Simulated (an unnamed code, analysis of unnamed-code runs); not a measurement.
# H_As (+1) in a 54-atom cell of AlAs (F-43m), part 2 of 2

Wanted: the geometry of H_As at charge +1 in AlAs (F-43m), and the states that it brings. We take a cell of 54 host atoms with 1 As taken out and 1 H put in.

unnamed code; plane-wave PAW DFT, PBE; relaxation and single points of a defect supercell at fixed charge in a uniform background.

So far: The starting structure; Geometry, PBE.

### 2. Geometry, PBE (continued)

Level of this step: plane-wave PAW DFT, PBE; relaxation of all atoms of a defect supercell at fixed charge in a uniform background; PAW set soft_1 (unnamed code).

Relaxation path:

| step | energy less that of the first step (eV) | largest force component (eV/Å) |
| --- | --- | --- |
| 1 | 0.0000 | 0.7955 |
| 2 | -0.7774 | 0.8714 |
| 3 | -1.0517 | 1.1076 |
| 4 | -1.3168 | 0.9927 |
| 5 | -1.5662 | 0.6997 |
| 6 | -1.7005 | 0.2089 |
| 7 | -1.7591 | 0.1327 |
| 8 | -1.7733 | 0.1031 |
| 9 | -1.7876 | 0.1435 |
| 10 | -1.8050 | 0.0773 |
| 11 | -1.8119 | 0.0179 |
| 12 | -1.8127 | 0.0043 |
| 13 | -1.8128 | 0.0035 |

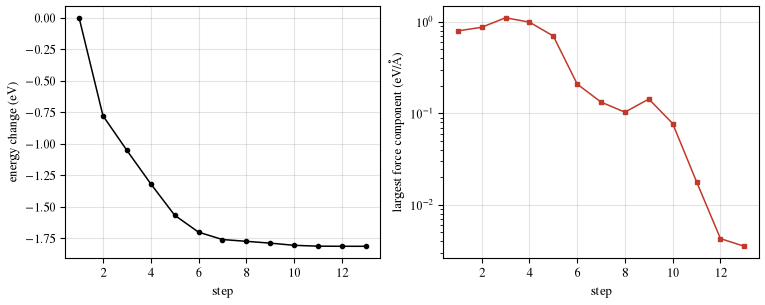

Energy and largest force along the relaxation.

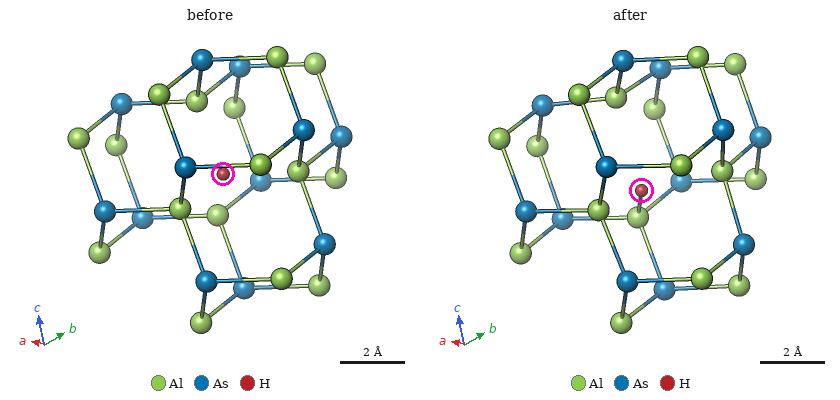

Before and after: the atoms that start within 5 Å of the centre. H28, which moves most, is ringed if it is among them.

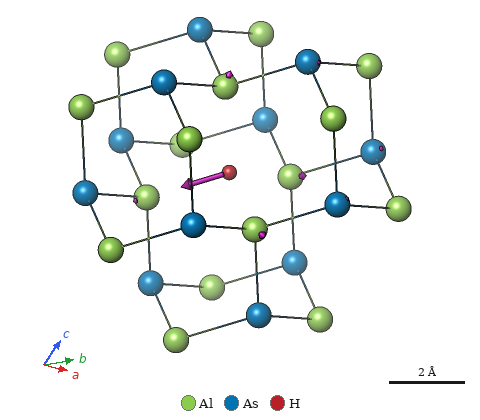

Displacements in the relaxation from the typed sites near the centre, exaggerated; the longest in the cell stands for 0.94 Å.

The atoms that moved most (Å, from the sites as typed, ahead of the random displacement):

| atom | dx | dy | dz | length |
| --- | --- | --- | --- | --- |
| H28 | -0.544 | -0.545 | -0.542 | 0.942 |
| Al29 | 0.106 | 0.106 | -0.042 | 0.156 |
| Al45 | -0.041 | 0.106 | 0.105 | 0.155 |
| Al33 | 0.105 | -0.041 | 0.105 | 0.155 |
| Al27 | -0.053 | -0.053 | -0.052 | 0.091 |
| As30 | 0.024 | 0.025 | 0.051 | 0.062 |
| As46 | 0.051 | 0.024 | 0.024 | 0.061 |
| As34 | 0.024 | 0.051 | 0.024 | 0.061 |

The largest force component ends at 0.0035 eV/Å, within the tolerance of 0.01 eV/Å. The energy fell by 1.81 eV, counted from the randomly displaced start.

Neighbours of H28 at the end:

| atom | distance (Å) |
| --- | --- |
| Al27 | 1.629 |
| Al33 | 3.085 |
| Al45 | 3.086 |
| Al29 | 3.089 |
| As26 | 3.353 |
| As10 | 3.354 |
| As22 | 3.354 |
| As32 | 4.140 |
| As44 | 4.141 |
| As16 | 4.142 |
| As40 | 4.143 |
| As12 | 4.144 |
| As24 | 4.145 |

### 3. Single point on the relaxed structure

Defect states can disperse in a cell of this size, so the energy is taken again at a 2×2×2 shifted mesh, on the relaxed structure. This run also reports how far each state near the gap is spread, and the spin density at the nuclei.

The sampling is now a 2×2×2 shifted mesh.

File qp1_M1.point/input.yaml:

```yaml
crystal:
  checkpoint: "../qp1_M1.relax_smeared.run"
  host: checkpoint
total_charge: 1
basis:
  ecutwfc: 420
  xc_grid: 2
hamiltonian:
  xc: pbe
  pseudopotentials: { kind: paw, paw: { folder: soft_1 } }
kpoints:
  mp_grid: { grid: [2, 2, 2], shift: [0.5, 0.5, 0.5] }
magnetization:
  spin_polarized: true
  initial_magnetization: 1
  spin_locking: { lock_magnetization: hard }
scf:
  occupations: { method: fermi_dirac, width: 0.01 }
  max_iter: 80
output:
  forces: true
  eigenvalues: true
  charged_corrections:
    epsilon: 9.51
    static_epsilon: 11.54
    defect_position: [0.416667, 0.416667, 0.416667]
  eigenstates: { localisation: true }
  populations: true
  efg: {}
  band_densities: [{ bands: [v1, v1] }, { bands: [c1, c1] }]
  write_density: true
  write_potential: true
  volumetric_format: npy
checkpoint:
  read: "../qp1_M1.relax_smeared.run"
  write: "../qp1_M1.point.run"
  compress: false
  write_wavefunctions: false
  write_every: 100000
```

The run is started by

```bash
$ dft run input.yaml --threads 4 --pin off --max-ram 7536MiB --backend cpu --events-out ev --progress --plain --runs-dir out
```

Numbers of over 12 decimals in the logs are rounded to 6 here.

Output:

```text
[...]
crystal.checkpoint: the structure is that of <dir>, a `relax` run, at its step 13: its result, under pbe at a charge of 1 e; 54 atoms read, 0 with a starting moment; crystal.structure_sha256 for this input is
[...]
Crystal: 54 atoms, lattice volume = 1268.332 Å³
Basis set: ecut = 420 eV, 24933 PW (Γ), exchange–correlation on 180×180×180 points (8 copies of the dense FFT grid, shifted against one another)
Bands: 290, of which v1, the nominal top of the filled ones, is band 236 counted from 1 (235 counted from 0)
Symmetry: 1 space group operations
[...]
k-points: 4 of 8 (time reversal used)
[...]
Stability of the state it starts from, as read at its close in the collinear treatment: not read negative (Ritz values of 1 − χ₀K, real part plus size of imaginary part, from 1.0 to 1.2, by its mixing steps under no symmetry); [...]
Starting moments: Σ|m| = 1 μB on 54 of 54 sites; this step starts from the density that it was given
[...]
iter 1 solved again at ethr=1.03e-4 eV; its pass at ethr=3.10e-3 eV (dr2=4.85e-1 eV) is discarded
[...]
SCF iter   9: F=-140817.025678 eV  HF=-140817.025678 eV  |F-HF|=9.37e-9  |Δ(HF+E_count)|=   1.74e-8  Δρ=3.88e-7 (↑3.88e-7 ↓3.63e-7)  dr2=1.14e-8  dr2_m=8.91e-11  M=1.000 μB ∫|m|=1.059 μB  ethr=1.19e-11  ⟨swp⟩=8.0  Hψ=12839  notcnv=0
SCF 1 converged in 9 iterations: F = -140817.025678 eV  dr2 = 1.14e-8
[...]
SCF converged after 9 iterations
[...]
Magnetization: 1.0000 μB (236.0000 up, 235.0000 down)
Absolute magnetization: 1.0612 μB (∫|ρ↑−ρ↓|, with the PAW one-centre terms)
[...]
Per-site moments (μB) at R_I (Å): [(0.000171634, 1.021346), (-0.000505717, 1.020304), (0.00567144, 1.018485), [... 51 left out ...]
Free energy (F): -140817.025678 eV
[...]
Internal energy: -140817.025678 eV  (E = F + TS)
E sigma→0 (E₀):  -140817.025678 eV
Fermi energy:    6.452979 (↑ 6.552259, ↓ 5.950545) eV
[...]
--- Forces (eV/Å), atoms counted from 1 ---
  atom   1  Al    -0.02000200    -0.02015423    -0.01955767
  atom   2  As    -0.00336278    -0.00358121    -0.00262957
  [... 9 atoms left out ...]
  atom  12  As    -0.00442927    -0.08162579    -0.02984881
  [... 3 atoms left out ...]
  atom  16  As    -0.00438079    -0.03070773    -0.08163100
  [... 10 atoms left out ...]
  atom  27  Al     0.06610165     0.06465511     0.06506498
  atom  28  H      0.08904340     0.08952578     0.08900894
  atom  29  Al     0.03398323     0.03421825     0.06614092
  [... 2 atoms left out ...]
  atom  32  As    -0.08195918    -0.02993231    -0.00563977
  atom  33  Al     0.03424550     0.06680629     0.03504567
  [... 6 atoms left out ...]
  atom  40  As    -0.03090493    -0.00471071    -0.08185538
  [... 3 atoms left out ...]
  atom  44  As    -0.03031204    -0.08183525    -0.00540813
  atom  45  Al     0.06715501     0.03445560     0.03516834
  [... 9 atoms left out ...]
  max |Σ_I F_I| component: 2.49e-5 eV/Å
--- PAW observables at the nuclei: V_zz in 10²¹ V/m², potentials from the cell's mean, atoms counted from 1 ---
  [... 22 lines on atoms farther from the defect left out ...]
  atom  12  As V_zz =    +4.299594   η = 0.2843   by run symmetry: allowed
            electrostatic potential = -4512.544793 V   contact ρ = 241350.268524 e/Å³   contact ρ_s (e/Å³): all electrons +0.245019, valence +0.245658
  [... 6 lines on atoms farther from the defect left out ...]
  atom  16  As V_zz =    +4.303633   η = 0.2830   by run symmetry: allowed
[...]
atom  27  Al V_zz =    -2.193029   η = 0.0028   by run symmetry: allowed
[...]
atom  28  H  V_zz =    +0.865901   η = 0.0002   by run symmetry: allowed
[...]
atom  29  Al V_zz =    +5.132564   η = 0.0563   by run symmetry: allowed
[...]
atom  32  As V_zz =    +4.298863   η = 0.2831   by run symmetry: allowed
[...]
atom  33  Al V_zz =    +5.129266   η = 0.0553   by run symmetry: allowed
[...]
atom  40  As V_zz =    +4.302885   η = 0.2830   by run symmetry: allowed
[...]
atom  44  As V_zz =    +4.299251   η = 0.2829   by run symmetry: allowed
[...]
atom  45  Al V_zz =    +5.127635   η = 0.0553   by run symmetry: allowed
[...]
--- Charged-cell corrections in eV (Makov–Payne, q = +1.000 e, ε = 9.510 of the electrons, 11.540 with the ions) ---
[...]
E_corr1          = +0.202009  (monopole, q²α_M/2εL)
  F Makov-Payne    = n/a  (the rows are of the electrons' constant alone; dft place-levels tells what screens the charge)
[...]
--- Band table (eV; the first three rows and the last of 8) ---
[...]
[... further k-points left out ...]
--- Löwdin populations: 54 sites ---
  site symbol       q [e]    m [muB]
     0     Al      2.6084     0.0003
     1     As     15.3131    -0.0010
  [... 9 atoms left out ...]
    11     As     15.2983     0.0003
  [... 3 atoms left out ...]
    15     As     15.2983     0.0003
  [... 10 atoms left out ...]
    26     Al      2.6328     0.0521
    27      H      1.1901     0.0180
    28     Al      2.6011     0.2395
  [... 2 atoms left out ...]
    31     As     15.2983     0.0003
    32     Al      2.6011     0.2394
  [... 6 atoms left out ...]
    39     As     15.2983     0.0003
  [... 3 atoms left out ...]
    43     As     15.2983     0.0003
    44     Al      2.6012     0.2397
  [... 9 atoms left out ...]
  spilling = 0.002869 (of n_electrons = 471.000000)
--- Band densities, each state counted as filled ---
  window                                       electrons  max residual (eV)  cut levels
  bands: [v1, v1]                    1.000000 + 1.000000             5.0e-4           0
  bands: [c1, c1]                    1.000000 + 1.000000             4.7e-4           1
```

Run time: 4 min. Hardware: 4 threads of Arm Neoverse V2, shared host; peak memory 6 GiB; 16 min of CPU time.

Under PBE at a 2×2×2 shifted mesh the largest force component on this structure is 0.09 eV/Å.

States next to the filling edge at the first k-point, on the run's own zero (eigenstates.tsv). The participation number counts the atoms that a state is spread over, of 54; bands count from 0.

| spin | band | energy (eV) | occupation | participation | largest share on | share |
| --- | --- | --- | --- | --- | --- | --- |
| down | 229 | 4.839 | 1.00 | 31.5 | As4 | 0.07 |
| down | 230 | 4.883 | 1.00 | 39.6 | As12 | 0.04 |
| down | 231 | 5.020 | 1.00 | 39.5 | As22 | 0.04 |
| down | 232 | 5.020 | 1.00 | 39.5 | As26 | 0.05 |
| down | 233 | 5.374 | 1.00 | 35.7 | As14 | 0.05 |
| down | 234 | 5.374 | 1.00 | 35.7 | As6 | 0.05 |
| down | 235 | 6.520 | 0.00 | 12.2 | Al29 | 0.14 |
| down | 236 | 7.561 | 0.00 | 47.9 | Al41 | 0.04 |
| down | 237 | 7.563 | 0.00 | 44.5 | Al33 | 0.06 |
| down | 238 | 7.563 | 0.00 | 44.5 | Al45 | 0.06 |
| down | 239 | 7.682 | 0.00 | 44.3 | Al9 | 0.04 |
| up | 230 | 4.878 | 1.00 | 39.7 | As12 | 0.04 |
| up | 231 | 5.013 | 1.00 | 39.3 | As22 | 0.04 |
| up | 232 | 5.013 | 1.00 | 39.3 | As26 | 0.05 |
| up | 233 | 5.366 | 1.00 | 35.4 | As14 | 0.05 |
| up | 234 | 5.366 | 1.00 | 35.4 | As6 | 0.05 |
| up | 235 | 6.057 | 1.00 | 11.9 | H28 | 0.14 |
| up | 236 | 7.407 | 0.00 | 12.4 | Al33 | 0.20 |
| up | 237 | 7.407 | 0.00 | 12.4 | Al29 | 0.24 |
| up | 238 | 7.543 | 0.00 | 47.8 | Al17 | 0.04 |
| up | 239 | 7.628 | 0.00 | 43.3 | Al33 | 0.05 |
| up | 240 | 7.628 | 0.00 | 43.3 | Al29 | 0.06 |

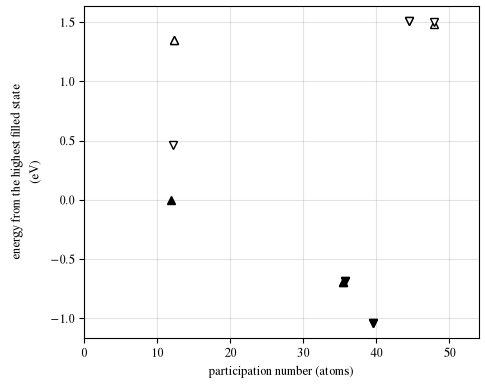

States next to the filling edge at the first k-point: energy against spread. Filled marks are occupied, open marks empty; triangles up and down are the spins.

Under PBE at the first k-point of a 2×2×2 shifted mesh, the highest filled state is spin up, spread over 12 of 54 atoms, and the lowest empty one, 0.46 eV above it, is spin down, spread over 12 of 54 atoms.

Löwdin populations of the atoms near the centre, and their excess over far atoms of the same element, which can also hold differences between inequivalent host sites (the log counts sites from 0):

| atom | distance from the centre (Å) | electrons | excess |
| --- | --- | --- | --- |
| H28 | 0.94 | 1.190 | - |
| Al27 | 2.57 | 2.633 | 0.024 |
| Al33 | 2.63 | 2.601 | -0.007 |
| Al45 | 2.63 | 2.601 | -0.007 |
| Al29 | 2.63 | 2.601 | -0.007 |
| As32 | 4.03 | 15.298 | -0.015 |
| As44 | 4.03 | 15.298 | -0.015 |
| As16 | 4.03 | 15.298 | -0.015 |

The largest moments in the atoms' spheres: Al45 0.05, Al33 0.05, Al29 0.05, H28 0.03, As46 0.01, As34 0.01 μB.

Contact couplings A = (2/3) μ0 ge μB gN μN ρs / (2S h), for each element's most abundant magnetic isotope:

| atom | isotope | distance from the centre (Å) | contact spin density (e/Å³) | A (MHz) |
| --- | --- | --- | --- | --- |
| Al45 | 27Al | 2.63 | 0.807 | 139.4 |
| Al33 | 27Al | 2.63 | 0.807 | 139.3 |
| Al29 | 27Al | 2.63 | 0.805 | 139.0 |
| Al27 | 27Al | 2.57 | 0.782 | 135.0 |
| H28 | 1H | 0.94 | 0.0980 | 64.9 |
| As26 | 75As | 4.08 | 0.417 | 47.4 |
| As10 | 75As | 4.08 | 0.416 | 47.3 |
| As22 | 75As | 4.08 | 0.415 | 47.3 |
| As46 | 75As | 4.09 | 0.311 | 35.3 |
| As34 | 75As | 4.09 | 0.310 | 35.3 |

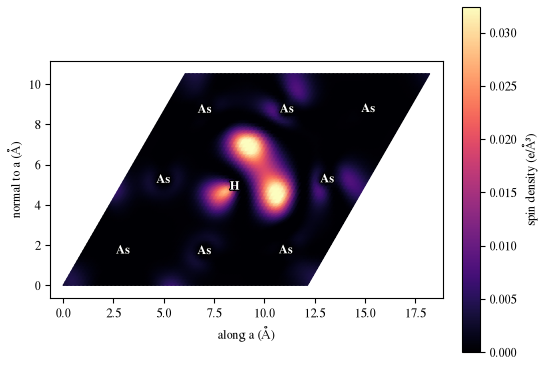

Spin density in the ac plane at fractional y = 0.417, through the centre, with atoms of As and H within 0.45 Å of it.

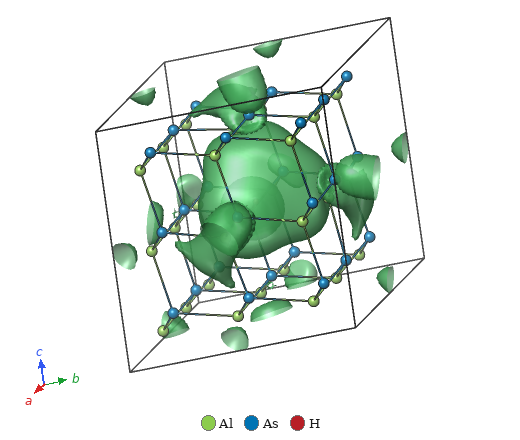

Surface of spin density = 0.003 e/Å³, which holds about 70 % of the integral of its size.

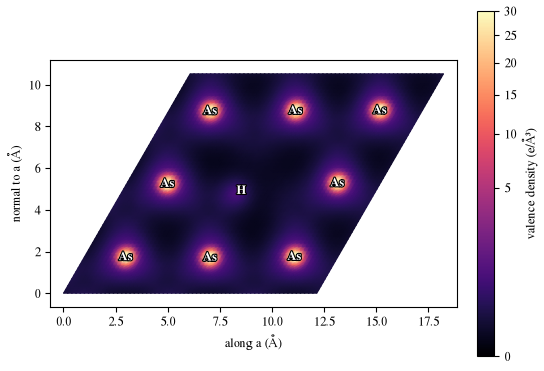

Valence density in the ac plane at fractional y = 0.417, through the centre, with atoms of As and H within 0.45 Å of it. It is the smooth field of the valence electrons, not physical close to the nuclei. The colour scale is stretched toward low values.

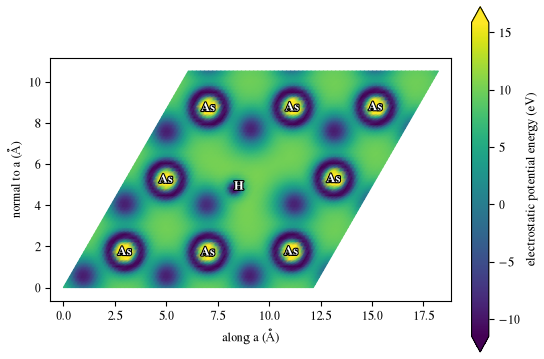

Electrostatic potential energy in the ac plane at fractional y = 0.417, through the centre, with atoms of As and H within 0.45 Å of it. With pseudopotentials it is smooth inside the atoms' cores, unlike the true potential.

### 4. Outcome

```
charge                                                                 : +1
total moment                                                           : 1.00 μB, locked in the input
energy gained in the first finished relaxation of this state as set up : 1.81 eV, from the randomly displaced start
largest displacement from the ideal sites                              : 0.94 Å
neighbours of H28                                                      : Al 1.63, Al 3.08, Al 3.09, Al 3.09, As 3.35, As 3.35, As 3.35 Å
correction by place-levels, image charge and alignment (PBE)           : -0.08 eV
move of H28 off its site                                               : 0.94 Å
highest filled state at the first k-point                              : spin up, spread over 12 of 54 atoms
lowest empty state at the first k-point                                : 0.46 eV above it, spin down, spread over 12 of 54 atoms
largest contact hyperfine coupling                                     : 139 MHz (27Al, Al45)
```

In words: At charge +1 the cell relaxes by 1.81 eV from its start (a figure that depends in part on that start) in its first finished relaxation; after the last one (PBE) atoms stand up to 0.94 Å from the ideal sites; at the first k-point the highest filled state is spread over 12 of 54 atoms and the lowest empty one lies 0.46 eV above it. place-levels (PBE) holds charge +1 at 1 μB, and puts (+1/0) at 0.58 eV above the valence top, with a gap of 1.50 eV. The energy fell by 1.813 eV from the randomly displaced start; against the sites as typed, H28 ends farthest off, by 0.94 Å. H28 ends 0.94 Å from where it was put, so the defect's name tells the start alone. Against a neutral run at the same places, place-levels reads the difference in charge as narrow (1.24 Å where it is widest against the cell, wide from 1.72 Å); the carrier so read can be that of either run. What this leaves open: PBE makes the gap too small and tends to spread out bound carriers.

[Logs are printed without paths, hosts, clocks, repeated set-up lines and the standing remarks that a program may print on its own settings, such as how far it seeks lower states.]

[Hosts, paths, dates, database ids (printed as entryN), source tags and the programs' standing remarks are cut or masked in the printed files.]

[A defect's name tells the site on which it was built; relaxed atoms can leave that site.]

[For some hosts the program warned that the k-mesh of the response run may be too coarse for force constants and the static dielectric constant; such warnings are not shown here.]
